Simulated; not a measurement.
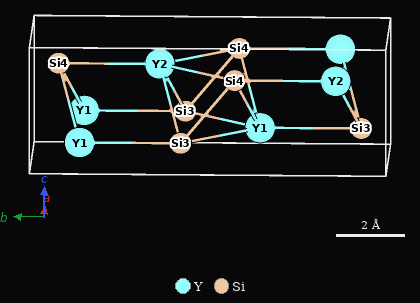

Figure 1. The structure as given in the input (ball-and-stick view of the cell 2 times as large as that of the calculation, set on its symmetry axes, seen at an oblique angle; atoms are numbered from 1 in the order of the input).

## YSi: single-point calculation

System: YSi (Cmcm, 4 atoms in the cell).
Method: DFT PBE, spin-orbit coupling, plane waves, PAW; levels and slopes on a dense k mesh at the converged density.

The structure derives from a Materials Project entry. Figures and captions count atoms from 1; the log counts them from 0 in places.

**The input**
```yaml
crystal:
  lattice:
    - [2.1432990152, -5.2837738283, 0.0]
    - [2.1432990152, 5.2837738283, 0.0]
    - [0.0, 0.0, 3.83365494]
  atoms:
    - { symbol: "Y", position: [0.14062782, 0.85937218, 0.25] }
    - { symbol: "Y", position: [0.85937218, 0.14062782, 0.75] }
    - { symbol: Si, position: [0.42447612, 0.57552388, 0.25] }
    - { symbol: Si, position: [0.57552388, 0.42447612, 0.75] }
basis:
  ecutwfc: 420
kpoints:
  mp_grid: { grid: [10, 10, 10] }
hamiltonian:
  xc: pbe
scf:
  occupations: { method: gaussian, width: 0.05 }
output:
  forces: true
  eigenvalues: true
  eigenstates:
    nscf_kmesh: { grid: [22, 22, 22] }
    top_band: c12
    de_dk: true
    localisation: true
  stress: true
checkpoint:
  write: ck
  compress: false
  write_wavefunctions: false
  write_every: 100000
magnetization:
  noncollinear: true
  spin_orbit: true
```

Run on 2 threads of Intel Xeon @ 2.50GHz (Skylake/Cascade Lake), 64 GiB of memory available, shared host.

Command:
```bash
dft run input.yaml --threads 2 --pin off --max-ram 5120MiB --backend cpu --events-out ev --progress --plain --runs-dir out
```

**Log**
```
Engine: dft, x86_64-unknown-linux-gnu
Pseudopotentials: kind: paw_fr
Pseudopotential: Y, paw_fr, valence charge 11, recommended cutoff 420 eV (normal), Y.paw#standard-fr
Pseudopotential: Si, paw_fr, valence charge 4, recommended cutoff 420 eV (normal), Si.paw#standard-fr
Functional definition: PBE
  parameter kappa = 0.804
  parameter beta = 0.06672455060314922
  exchange = pbe_x(kappa = kappa, mu = beta*pi^2/3)
  correlation = pbe_c(beta = beta)
non-collinear run that drives no moment, with spin-orbit: no starting moment large enough to seed its density (crystal.atoms[].spin), no starting occupations that ask for one, no magnetisation constraint and no magnetic field, so the semilocal B_xc is pinned to zero
Crystal: 4 atoms, lattice volume = 86.830 Å³
Basis set: ecut = 420 eV, 1711 PW (Γ), exchange–correlation on 80×80×54 points (8 copies of the dense FFT grid, shifted against one another)
Bands: 38, of which v1, the nominal top of the filled ones, is band 30 counted from 1 (29 counted from 0)
Symmetry: 8 space group operations + 8 with time reversal
Magnetic group: BNS 63.458 (UNI 556), of the structure as read, at distance tolerance 4.4e-5 Å
k-points: 186 of 1000
Projection manifold: j_resolved (fully-relativistic pseudo-atomic orbitals)
Non-local potential: Y, projectors of the file, l = 0: 3, l = 1: 4, l = 2: 4, l = 3: 2
Non-local potential: Si, projectors of the file, l = 0: 2, l = 1: 4, l = 2: 4
PAW form: soft (Blöchl's): semilocal exchange-correlation on the pseudo side does not see the compensation charge
PAW one-centre angular grid: Y, 590 points (default); XC on 64 Gauss nodes
PAW one-centre angular grid: Si, 110 points (default); XC on 64 Gauss nodes
Initial density: superposition of atomic densities (chi_scale 0.1, normalization cell, long waves kept (reshape's long-wave potential 0.00 eV rms))
Initial wavefunctions: pseudopotential atomic-orbital guess
Functional: x = pbe(κ = 0.804, μ = 0.2195149727645171), c = pbe(β = 0.06672455060314922)
SCF iter   1: F=—  HF=-8973.920285 eV  |F-HF|=—  |Δ(HF+E_count)|=         —  Δρ=2.00e-2  dr2=3.07e-1  dr2_m=0.00e0 (ungated)  ethr=3.10e-3  |M|=0.00e0 ∫|m|=0.00e0 μB  |m|>n=0.0e0 m-floor=0.0e0 τ_xc=0.0e0  β_m=0.30  ⟨swp⟩=6.0  Hψ=19714  notcnv=0  defer=12
preconditioner: auto → Kerker (q_TF=auto, 2.285 Å⁻¹)  [metal: Δε(μ)=0.014 eV  Ē_g=5.615 eV  σ=0.050 eV  W_gap=0.16  n_scr=20 (ndim 8)  ℏωp=14.9 eV  f_vac=0.000  D(μ)=1.52/eV (n_scr^D=8)]
spin=Noncollinear: Kerker preconditioning applied to the charge; magnetization (m_x, m_y, m_z) channels mix plain (no charge-response kernel on spin).
SCF iter   2: F=—  HF=-8973.898644 eV  |F-HF|=—  |Δ(HF+E_count)|=   2.16e-2  Δρ=1.56e-2  dr2=1.89e-1  dr2_m=0.00e0 (ungated)  ethr=1.02e-3  |M|=0.00e0 ∫|m|=0.00e0 μB  |m|>n=0.0e0 m-floor=0.0e0 τ_xc=0.0e0  β_m=0.64  ⟨swp⟩=1.0  Hψ=4283  notcnv=0  defer=64
SCF iter   3: F=—  HF=-8973.865708 eV  |F-HF|=—  |Δ(HF+E_count)|=   3.29e-2  Δρ=1.30e-3  dr2=1.34e-3  dr2_m=0.00e0 (ungated)  ethr=6.31e-4  |M|=0.00e0 ∫|m|=0.00e0 μB  |m|>n=0.0e0 m-floor=0.0e0 τ_xc=0.0e0  β_m=0.82  ⟨swp⟩=2.1  Hψ=5054  notcnv=0  defer=90
SCF iter   4: F=—  HF=-8973.865378 eV  |F-HF|=—  |Δ(HF+E_count)|=   3.31e-4  Δρ=2.96e-4  dr2=8.47e-5  dr2_m=0.00e0 (ungated)  ethr=4.46e-6  |M|=0.00e0 ∫|m|=0.00e0 μB  |m|>n=0.0e0 m-floor=0.0e0 τ_xc=0.0e0  β_m=0.91  ⟨swp⟩=2.2  Hψ=5451  notcnv=0  defer=254
SCF iter   5: F=—  HF=-8973.865376 eV  |F-HF|=—  |Δ(HF+E_count)|=   2.07e-6  Δρ=6.42e-5  dr2=4.42e-6  dr2_m=0.00e0 (ungated)  ethr=2.82e-7  |M|=0.00e0 ∫|m|=0.00e0 μB  |m|>n=0.0e0 m-floor=0.0e0 τ_xc=0.0e0  β_m=0.96  ⟨swp⟩=2.1  Hψ=4463  notcnv=0  defer=254
SCF iter   6: F=—  HF=-8973.865375 eV  |F-HF|=—  |Δ(HF+E_count)|=   1.04e-6  Δρ=1.32e-5  dr2=2.72e-7  dr2_m=0.00e0 (ungated)  ethr=1.47e-8  |M|=0.00e0 ∫|m|=0.00e0 μB  |m|>n=0.0e0 m-floor=0.0e0 τ_xc=0.0e0  β_m=0.98  ⟨swp⟩=2.3  Hψ=4568  notcnv=0  defer=254
SCF iter   7: F=—  HF=-8973.865477 eV  |F-HF|=—  |Δ(HF+E_count)|=   1.02e-4  Δρ=2.95e-6  dr2=1.37e-8  dr2_m=0.00e0 (ungated)  ethr=9.06e-10  |M|=0.00e0 ∫|m|=0.00e0 μB  |m|>n=0.0e0 m-floor=0.0e0 τ_xc=0.0e0  β_m=0.99  ⟨swp⟩=2.7  Hψ=5245  notcnv=0  defer=308
SCF iter   8: F=—  HF=-8973.865477 eV  |F-HF|=—  |Δ(HF+E_count)|=   1.74e-9  Δρ=4.20e-7  dr2=2.13e-10  dr2_m=0.00e0 (ungated)  ethr=4.56e-11  |M|=0.00e0 ∫|m|=0.00e0 μB  |m|>n=0.0e0 m-floor=0.0e0 τ_xc=0.0e0  β_m=0.99  ⟨swp⟩=2.7  Hψ=5399  notcnv=0  defer=308
SCF iter   9: F=-8973.865477 eV  HF=-8973.865477 eV  |F-HF|=1.82e-12  |Δ(HF+E_count)|=  9.09e-12  Δρ=7.09e-8  dr2=5.52e-12  dr2_m=0.00e0 (ungated)  ethr=1.00e-12  |M|=0.00e0 ∫|m|=0.00e0 μB  |m|>n=0.0e0 m-floor=0.0e0 τ_xc=0.0e0  ⟨swp⟩=10.1  Hψ=18063  notcnv=0
SCF 1 converged in 9 iterations: F = -8973.865477 eV  dr2 = 5.52e-12
  greatest PAW one-centre occupation: 0.993 electrons in one spin orbital (limit 2), on the Y atom at site 1 (counted from 0), in its partial waves of l = 0
NSCF: frozen V_eff on 1596 k-points
SCF converged after 9 iterations
Magnetization: |M| = 0.0000 μB,  M = (+0.0000, +0.0000, +0.0000) μB
Absolute magnetization: 0.0000 μB (∫|m|)
  site 0: m = (+0.0000, +0.0000, +0.0000) μB, |m| = 0.0000 μB  (R = 1.22 Å)
  site 1: m = (+0.0000, +0.0000, +0.0000) μB, |m| = 0.0000 μB  (R = 1.22 Å)
  site 2: m = (+0.0000, +0.0000, +0.0000) μB, |m| = 0.0000 μB  (R = 1.03 Å)
  site 3: m = (+0.0000, +0.0000, +0.0000) μB, |m| = 0.0000 μB  (R = 1.03 Å)
Free energy (F): -8973.865477 eV
Harris-Foulkes:  -8973.865477 eV  (|F-HF|=1.82e-12)
Internal energy: -8973.863731 eV  (E = F + TS)
E sigma→0 (E₀):  -8973.864604 eV
Entropy (-TS):   -0.001746 eV (-0.437 meV/atom)
Fermi energy:    10.488769 eV
--- Per-component energies (eV) ---
  E_band       = -174.407774
  E_kinetic    = 694.422455
  E_local      = -1188.122562  (includes V_loc(G=0)·N_el)
  E_nonlocal   = 150.150268
  E_hartree    = 387.830763
  E_xc         = -459.836413
  E_vxc        = -495.480801  (∫ρ·V_xc dr)
  E_paw        = -6677.287666  (= ΣΔE_a)
  E_vpaw       = -111.038681  (= ΣTr[D̂ρ^β])
  E_aug_tail   = 0.000018  (compensation charges beyond the density's cutoff)
  E_ewald      = -1881.020594
  E_smearing   = -0.001746  (= −TS)
  E_closure    = 0.000000  (closes the sum)
  Σ components = -8973.865477   (vs F -8973.865477, Δ=0.00e0)
--- Forces (eV/Å), atoms counted from 1 ---
  atom   1  Y      0.00000000    -0.01071550     0.00000000
  atom   2  Y      0.00000000     0.01071550     0.00000000
  atom   3  Si     0.00000000     0.07807299     0.00000000
  atom   4  Si     0.00000000    -0.07807299     0.00000000
  max |Σ_I F_I| component: 0.00e0 eV/Å
--- Stress (GPa, compression-positive) ---
       -0.183231       0.000000       0.000000
        0.000000      -0.065068       0.000000
        0.000000       0.000000       0.108875
  P = ⅓ Tr σ = -0.0465 GPa (-0.465 kbar)
--- Band table (eV; the first three rows and the last of 186) ---
  k-point 0: bands = ["-31.7523", "-31.7523", "-31.6929", "-31.6929", "-12.8398", "-12.8398", "-12.6429", "-12.6429", "-11.4933", "-11.4933", "-11.3418", "-11.3418", "-11.2405", "-11.2405", "-11.1364", "-11.1364", "0.0835", "0.0835", "4.5012", "4.5012", "7.6738", "7.6738", "8.1152", "8.1152", "8.8162", "8.8162", "9.2277", "9.2277", "10.6952", "10.6952", "11.2354", "11.2354", "12.2562", "12.2562", "13.0647", "13.0647", "13.0747", "13.0747"]
  k-point 1: bands = ["-31.7499", "-31.7499", "-31.6934", "-31.6934", "-12.8380", "-12.8380", "-12.6512", "-12.6512", "-11.4868", "-11.4868", "-11.3486", "-11.3486", "-11.2462", "-11.2462", "-11.1533", "-11.1533", "0.1896", "0.1896", "4.5379", "4.5379", "7.7622", "7.7622", "7.9266", "7.9266", "8.1058", "8.1058", "9.9586", "9.9586", "10.6234", "10.6234", "10.7643", "10.7643", "12.0759", "12.0759", "13.0224", "13.0224", "13.0652", "13.0652"]
  k-point 2: bands = ["-31.7432", "-31.7432", "-31.6951", "-31.6951", "-12.8325", "-12.8325", "-12.6745", "-12.6745", "-11.4689", "-11.4689", "-11.3630", "-11.3630", "-11.2645", "-11.2645", "-11.1967", "-11.1967", "0.5020", "0.5020", "4.5446", "4.5446", "6.9737", "6.9737", "8.0034", "8.0034", "8.0884", "8.0884", "9.9786", "9.9786", "10.2615", "10.2615", "10.5492", "10.5492", "11.8608", "11.8608", "12.5759", "12.5759", "13.0965", "13.0965"]
  k-point 185: bands = ["-31.7125", "-31.7125", "-31.7125", "-31.7125", "-12.7960", "-12.7960", "-12.7960", "-12.7960", "-11.4671", "-11.4671", "-11.4671", "-11.4671", "-11.2329", "-11.2329", "-11.2329", "-11.2329", "2.7333", "2.7333", "2.7333", "2.7333", "6.6359", "6.6359", "6.6359", "6.6359", "8.8159", "8.8159", "8.8159", "8.8159", "10.4453", "10.4453", "10.4453", "10.4453", "12.0408", "12.0408", "12.0408", "12.0408", "12.4965", "12.4965"]
--- Fermi surface from the table of eigenstates, both spin states counted (twice the sheets' area in a run without spin) ---
  How far the three rows differ hints at the mesh's error and does not bound it.
  reading                E - E_F (eV)   area (Å⁻²)  resistivity times mean free path along x, y, z (Ω·m²), under one mean free path over the surface
  by tetrahedra               -0.0040       17.468  5.4821e-15  3.1966e-15  8.2041e-16
  by the states' slopes       -0.0045       17.166  5.3825e-15  3.2081e-15  8.4244e-16
  on every second point       -0.0081       17.253  5.4065e-15  3.0137e-15  8.5016e-16
```

**Summary**

- outcome: converged
- space group (tolerance 0.01 Å): Cmcm (63)
- electrons treated: 30
- free energy: −8973.8655 eV
- Fermi energy: 10.489 eV
- net moment of the cell: 0.00 μB
- integrated absolute moment: 0.00 μB
- pressure: −0.05 GPa
- largest force (length of the vector): 0.078 eV/Å
- wall time: 12 min (CPU time 22 min)
- peak memory: 4.5 GiB
